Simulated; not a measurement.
# C3H9GeN: one molecule under many settings

Aim: run C3H9GeN under a spread of inputs, and see what each costs and gives.

Method: the settings change from run to run; program: unnamed code, Gaussian basis.

**1. The relaxed structure**

An earlier PBE0-D4 in a triple-zeta def2 set relaxation fixed the geometry.

SMILES `C=CC[NH][GeH3]`, 14 atoms, charge 0, spin multiplicity 1.

Atoms are counted from 1 here; the program's logs count them from 0.

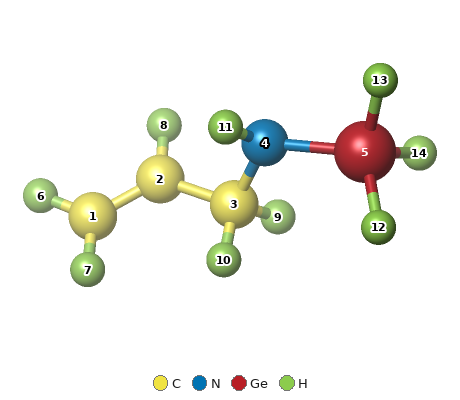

The structure; carbon yellow, nitrogen blue, germanium red, hydrogen green; atoms are numbered from 1 in the order of the file.

**2. BLYP/aug-cc-pVDZ**

Options: charge +1, multiplicity 2, D4 dispersion, the search for lower states set to full.

Input file in.yaml:

```yaml
crystal:
  periodic: [false, false, false]
  atoms:
    - {symbol: C, position_ang: [0.020435, 0.596802, -2.628725]}
    - {symbol: C, position_ang: [-0.577022, 0.093204, -1.558366]}
    - {symbol: C, position_ang: [-0.226440, 0.452671, -0.151863]}
    - {symbol: N, position_ang: [0.130431, -0.734844, 0.606383]}
    - {symbol: Ge, position_ang: [0.258855, -0.604474, 2.436538]}
    - {symbol: H, position_ang: [-0.265001, 0.303828, -3.632372]}
    - {symbol: H, position_ang: [0.817052, 1.329376, -2.536687]}
    - {symbol: H, position_ang: [-1.362749, -0.650849, -1.667889]}
    - {symbol: H, position_ang: [-1.104398, 0.903670, 0.328957]}
    - {symbol: H, position_ang: [0.556638, 1.227124, -0.161657]}
    - {symbol: H, position_ang: [0.910762, -1.215768, 0.179251]}
    - {symbol: H, position_ang: [1.274550, 0.467140, 2.903317]}
    - {symbol: H, position_ang: [0.689027, -1.982937, 2.957856]}
    - {symbol: H, position_ang: [-1.134940, -0.214043, 2.954154]}
basis:
  gaussian: {orbitals: aug-cc-pVDZ}
total_charge: 1
magnetization: {spin_polarized: true, initial_magnetization: 1}
hamiltonian: {xc: {name: BLYP}, dispersion: d4}
scf: {lower_state_search: full}
```

Command:

```console
dft run in.yaml --threads 4 --pin off --events-out ev --progress --plain --max-ram 11315MiB
```

The log of the run:

```text
Functional definition: BLYP
  name "BLYP"
  cite "Becke, Phys. Rev. A 38, 3098 (1988) doi:10.1103/PhysRevA.38.3098"
  cite "Lee, Yang & Parr, Phys. Rev. B 37, 785 (1988) doi:10.1103/PhysRevB.37.785"
  parameter beta = 0.0042
  parameter a = 0.04918
  parameter b = 0.132
  parameter c = 0.2533
  parameter d = 0.349
  exchange = b88_x(beta = beta)
  correlation = lyp_c(a = a, b = b, c = c, d = d)
1955 factors; their error is unknown
mean field evaluation 1: about -61220.0325 eV, gradient 8.0e1 eV
mean field evaluation 2: about -60698.5985 eV, gradient 2.4e2 eV
mean field evaluation 4: about -61241.0820 eV, gradient 4.9e1 eV
mean field evaluation 8: about -61255.1994 eV, gradient 4.5e0 eV
mean field evaluation 16: about -61255.2676 eV, gradient 1.5e-2 eV
mean field evaluation 32: about -61253.1833 eV, gradient 4.5e0 eV
mean field evaluation 64: about -61214.5690 eV, gradient 5.8e1 eV
mean field evaluation 96: about -61252.7332 eV, gradient 6.6e0 eV
mean field evaluation 128: about -61255.2674 eV, gradient 1.9e-1 eV
mean field evaluation 160: about -61250.6775 eV, gradient 3.1e1 eV
mean field -61255.26756696 eV, -2251.0895627741 hartree, gradient 2.8e-5 eV, S^2 0.753210; 8 other end points of the search recorded, 0 dependent functions left out
reference -61255.26807764 eV, -2251.0895815414 hartree; 33, 32 occupied and 176, 177 virtual orbitals, 1955 factors
Total energy: -61255.80737675 eV, -2251.1094004179 hartree
```

It took 27 s on 4 threads of Intel Xeon Platinum 8259CL at 2.50GHz, shared host; peak memory 0.92 GiB.

⟨S²⟩ 0.753.

**3. PBEsol/ANO-RCC-VTZP**

Options: atoms shaken by 0.15 Å, D3(BJ) with three-body dispersion, high accuracy.

Input file in.yaml:

```yaml
crystal:
  periodic: [false, false, false]
  atoms:
    - {symbol: C, position_ang: [0.256965, 0.440617, -2.679823]}
    - {symbol: C, position_ang: [-0.693996, 0.141896, -1.509642]}
    - {symbol: C, position_ang: [-0.103300, 0.649512, -0.044689]}
    - {symbol: N, position_ang: [-0.102935, -1.010935, 0.723619]}
    - {symbol: Ge, position_ang: [0.194086, -0.433380, 2.661565]}
    - {symbol: H, position_ang: [-0.446488, 0.590599, -3.353560]}
    - {symbol: H, position_ang: [0.766909, 1.211956, -2.586492]}
    - {symbol: H, position_ang: [-1.393567, -0.681226, -1.723313]}
    - {symbol: H, position_ang: [-1.249672, 0.925379, 0.310018]}
    - {symbol: H, position_ang: [0.564273, 1.278909, -0.082740]}
    - {symbol: H, position_ang: [0.721565, -1.341753, 0.041517]}
    - {symbol: H, position_ang: [1.280589, 0.421171, 2.990295]}
    - {symbol: H, position_ang: [0.655296, -1.945465, 3.047570]}
    - {symbol: H, position_ang: [-1.403434, -0.323946, 3.138768]}
basis:
  gaussian: {orbitals: ANO-RCC-VTZP}
hamiltonian: {xc: {name: PBEsol}, dispersion: d3bjatm}
accuracy: high
```

Same command.

The log of the run:

```text
Functional definition: PBEsol
  name "PBEsol"
  cite "Perdew et al., Phys. Rev. Lett. 100, 136406 (2008) doi:10.1103/PhysRevLett.100.136406"
  cite "Perdew, Burke & Ernzerhof, Phys. Rev. Lett. 77, 3865 (1996) doi:10.1103/PhysRevLett.77.3865"
  parent pbesol
  exchange = pbesol_x
  correlation = pbesol_c
5648 factors; integrals over basis functions are off by at most 4.3e-9 eV
mean field evaluation 1: about -61764.9768 eV, gradient 8.0e1 eV
mean field evaluation 2: about -61678.3144 eV, gradient 1.6e2 eV
mean field evaluation 4: about -61775.9143 eV, gradient 3.5e1 eV
mean field evaluation 8: about -61779.1404 eV, gradient 1.1e0 eV
mean field evaluation 16: about -61779.1453 eV, gradient 1.0e-3 eV
mean field -61779.14531777 eV, -2270.3417150195 hartree, gradient 5.5e-8 eV, S^2 0.000000; 0 other end points of the search recorded, 0 dependent functions left out
reference -61779.14532669 eV, -2270.3417153471 hartree; 33, 33 occupied and 256, 256 virtual orbitals, 5648 factors
Total energy: -61779.26048592 eV, -2270.3459473709 hartree
Relativity: scalar
```

Run time: 2.2 min. Hardware: 4 threads of Intel Xeon Platinum 8259CL at 2.50GHz, shared host; peak memory 3.1 GiB.

**4. SVWN5/6-31G***

This run has unrestricted orbitals, atoms shaken by 0.08 Å.

Input file in.yaml:

```yaml
crystal:
  periodic: [false, false, false]
  atoms:
    - {symbol: C, position_ang: [-0.065693, 0.501429, -2.618031]}
    - {symbol: C, position_ang: [-0.518235, 0.104492, -1.570655]}
    - {symbol: C, position_ang: [-0.286455, 0.417386, -0.154539]}
    - {symbol: N, position_ang: [0.359598, -0.707361, 0.579007]}
    - {symbol: Ge, position_ang: [0.344361, -0.626122, 2.502028]}
    - {symbol: H, position_ang: [-0.149071, 0.193321, -3.601579]}
    - {symbol: H, position_ang: [0.786257, 1.112346, -2.425785]}
    - {symbol: H, position_ang: [-1.245114, -0.781436, -1.635300]}
    - {symbol: H, position_ang: [-1.236197, 0.930385, 0.375251]}
    - {symbol: H, position_ang: [0.435229, 1.037349, -0.100898]}
    - {symbol: H, position_ang: [0.781186, -1.310811, 0.130357]}
    - {symbol: H, position_ang: [1.323144, 0.450091, 3.008903]}
    - {symbol: H, position_ang: [0.752380, -2.050397, 2.885268]}
    - {symbol: H, position_ang: [-1.050758, -0.195244, 3.036413]}
basis:
  gaussian: {orbitals: "6-31G*"}
magnetization: {spin_polarized: true, initial_magnetization: 0}
hamiltonian: {xc: {name: SVWN5}}
```

Same command.

The log of the run:

```text
Functional definition: SVWN5
  name "SVWN5"
  cite "Dirac, Proc. Camb. Phil. Soc. 26, 376 (1930) doi:10.1017/S0305004100016108"
  cite "Slater, Phys. Rev. 81, 385 (1951) doi:10.1103/PhysRev.81.385"
  cite "Vosko, Wilk & Nusair, Can. J. Phys. 58, 1200 (1980) doi:10.1139/p80-159"
  exchange = slater_x
  correlation = vwn5_c
1440 factors; their error is unknown
mean field evaluation 1: about -61110.7685 eV, gradient 5.8e1 eV
mean field evaluation 2: about -61032.4625 eV, gradient 1.2e2 eV
mean field evaluation 4: about -61125.0742 eV, gradient 8.7e0 eV
mean field evaluation 8: about -61125.5323 eV, gradient 3.0e-1 eV
mean field evaluation 16: about -61125.4624 eV, gradient 7.6e-4 eV
mean field -61125.46236260 eV, -2246.3193094991 hartree, gradient 1.2e-5 eV, S^2 0.000000; 0 other end points of the search recorded, 0 dependent functions left out
reference -61125.46240240 eV, -2246.3193109616 hartree; 33, 33 occupied and 80, 80 virtual orbitals, 1440 factors
Total energy: -61125.46240240 eV, -2246.3193109616 hartree
```

It took 1.1 s on 4 threads of Intel Xeon Platinum 8259CL at 2.50GHz, shared host.

⟨S²⟩ 0.000.

**5. HSE06/def2-TZVPP**

Set apart from the defaults: multiplicity 3, atoms shaken by 0.08 Å, D4 dispersion.

Input file in.yaml:

```yaml
crystal:
  periodic: [false, false, false]
  atoms:
    - {symbol: C, position_ang: [0.117769, 0.585454, -2.459925]}
    - {symbol: C, position_ang: [-0.602457, 0.080194, -1.472002]}
    - {symbol: C, position_ang: [-0.303990, 0.460453, -0.178038]}
    - {symbol: N, position_ang: [-0.031416, -0.665938, 0.559539]}
    - {symbol: Ge, position_ang: [0.270336, -0.641286, 2.282774]}
    - {symbol: H, position_ang: [-0.083149, 0.445462, -3.707434]}
    - {symbol: H, position_ang: [0.774639, 1.348231, -2.497650]}
    - {symbol: H, position_ang: [-1.433944, -0.653284, -1.682683]}
    - {symbol: H, position_ang: [-0.981872, 0.803178, 0.305675]}
    - {symbol: H, position_ang: [0.415526, 1.178311, -0.190937]}
    - {symbol: H, position_ang: [0.925464, -1.370911, 0.214209]}
    - {symbol: H, position_ang: [1.440691, 0.473111, 2.842064]}
    - {symbol: H, position_ang: [0.705439, -2.031653, 2.918278]}
    - {symbol: H, position_ang: [-1.162704, -0.248006, 2.910328]}
basis:
  gaussian: {orbitals: def2-TZVPP}
magnetization: {spin_polarized: true, initial_magnetization: 2}
hamiltonian: {xc: {name: HSE06}, dispersion: d4}
```

Launched as before.

The log of the run (excerpt; [...] marks lines left out):

```text
Functional definition: HSE06
  name "HSE06"
  cite "Heyd, Scuseria & Ernzerhof, J. Chem. Phys. 118, 8207 (2003) doi:10.1063/1.1564060"
  cite "Krukau, Vydrov, Izmaylov & Scuseria, J. Chem. Phys. 125, 224106 (2006) doi:10.1063/1.2404663"
  cite "Heyd & Scuseria, J. Chem. Phys. 120, 7274 (2004) doi:10.1063/1.1668634"
  cite "Ernzerhof & Perdew, J. Chem. Phys. 109, 3313 (1998) doi:10.1063/1.476928"
  cite "Perdew, Burke & Ernzerhof, Phys. Rev. Lett. 77, 3865 (1996) doi:10.1103/PhysRevLett.77.3865"
  parent pbe
[...]
  # The whole range is PBE's own exchange, as in plane waves. The composition of these papers is wPBEh.
[...]
1627 factors; their error is unknown
140 factors; integrals over basis functions are off by at most 3.9e-7 eV
[...]
mean field -61245.87946470 eV, -2250.7445563794 hartree, gradient 5.5e-5 eV, S^2 2.008895; 0 other end points of the search recorded, 0 dependent functions left out
reference -61245.87951427 eV, -2250.7445582011 hartree; 34, 32 occupied and 264, 266 virtual orbitals, 1627 factors
Total energy: -61246.10416151 eV, -2250.7528138352 hartree
```

Wall time 12 s (4 threads of Intel Xeon Platinum 8259CL at 2.50GHz, shared host); peak memory 1.4 GiB.

⟨S²⟩ 2.009.

**6. SPW92/aug-pcseg-2**

Set apart from the defaults: atoms shaken by 0.03 Å, a grid of angular degree 47, the search for lower states set to off.

Input file in.yaml:

```yaml
crystal:
  periodic: [false, false, false]
  atoms:
    - {symbol: C, position_ang: [0.035815, 0.586859, -2.661140]}
    - {symbol: C, position_ang: [-0.564855, 0.076616, -1.571345]}
    - {symbol: C, position_ang: [-0.178816, 0.484744, -0.130684]}
    - {symbol: N, position_ang: [0.087130, -0.774312, 0.645147]}
    - {symbol: Ge, position_ang: [0.274346, -0.595221, 2.487136]}
    - {symbol: H, position_ang: [-0.254634, 0.285728, -3.668578]}
    - {symbol: H, position_ang: [0.785892, 1.330843, -2.534372]}
    - {symbol: H, position_ang: [-1.353764, -0.612236, -1.663539]}
    - {symbol: H, position_ang: [-1.117502, 0.902666, 0.352755]}
    - {symbol: H, position_ang: [0.557070, 1.220970, -0.217163]}
    - {symbol: H, position_ang: [0.911558, -1.238253, 0.188688]}
    - {symbol: H, position_ang: [1.191420, 0.447451, 2.911190]}
    - {symbol: H, position_ang: [0.644274, -2.014750, 2.974970]}
    - {symbol: H, position_ang: [-1.201934, -0.255100, 2.943533]}
basis:
  gaussian: {orbitals: aug-pcseg-2, final_grid: {core_spheres: 20, valence_spheres: 16, degree: 47}}
hamiltonian: {xc: {name: SPW92}}
scf: {lower_state_search: off}
output: {forces: true}
```

Same command.

The log of the run (excerpt; [...] marks lines left out):

```text
Functional definition: SPW92
  name "SPW92"
  cite "Dirac, Proc. Camb. Phil. Soc. 26, 376 (1930) doi:10.1017/S0305004100016108"
  cite "Slater, Phys. Rev. 81, 385 (1951) doi:10.1103/PhysRev.81.385"
  cite "Perdew & Wang, Phys. Rev. B 45, 13244 (1992) doi:10.1103/PhysRevB.45.13244"
[...]
1778 factors; their error is unknown
[...]
mean field -61138.89689030 eV, -2246.8130192858 hartree, gradient 9.1e-6 eV, S^2 0.000000; 0 other end points of the search recorded, 0 dependent functions left out
[...]
reference -61138.89696803 eV, -2246.8130221423 hartree; 33, 33 occupied and 417, 417 virtual orbitals, 1778 factors
Total energy: -61138.89696803 eV, -2246.8130221423 hartree
Atom 0 at     0.035815     0.586859    -2.661140 Å, force    -1.206222    -1.044898     0.993138 eV/Å
Atom 1 at    -0.564855     0.076616    -1.571345 Å, force     1.842690     1.897660     0.647675 eV/Å
[...]
Atom 6 at     0.785892     1.330843    -2.534372 Å, force     0.911685     0.731657    -0.042686 eV/Å
Atom 7 at    -1.353764    -0.612236    -1.663539 Å, force    -1.162526    -1.212924    -0.055832 eV/Å
Atom 8 at    -1.117502     0.902666     0.352755 Å, force     0.767745     0.021602    -0.351950 eV/Å
Atom 9 at     0.557070     1.220970    -0.217163 Å, force     1.773695     1.443270     0.294457 eV/Å
Atom 10 at     0.911558    -1.238253     0.188688 Å, force    -0.720571     0.242004     0.568262 eV/Å
Atom 11 at     1.191420     0.447451     2.911190 Å, force     1.167964     1.227627     0.549169 eV/Å
Atom 12 at     0.644274    -2.014750     2.974970 Å, force     0.070352     0.229857     0.027742 eV/Å
Atom 13 at    -1.201934    -0.255100     2.943533 Å, force     0.629752    -0.048925    -0.079438 eV/Å
Dipole moment:     0.184777     0.110547     0.001252 e Å
Checks for a lower state left out: stability, starts, cluster_reference, orbital_swaps, neighbouring_geometries, increment
```

Run time: 7 s. Hardware: 4 threads of Intel Xeon Platinum 8259CL at 2.50GHz, shared host; peak memory 0.78 GiB.

Largest force 4.542 eV/Å, dipole 1.03 D.

(Part 1 of 2 ends here.)
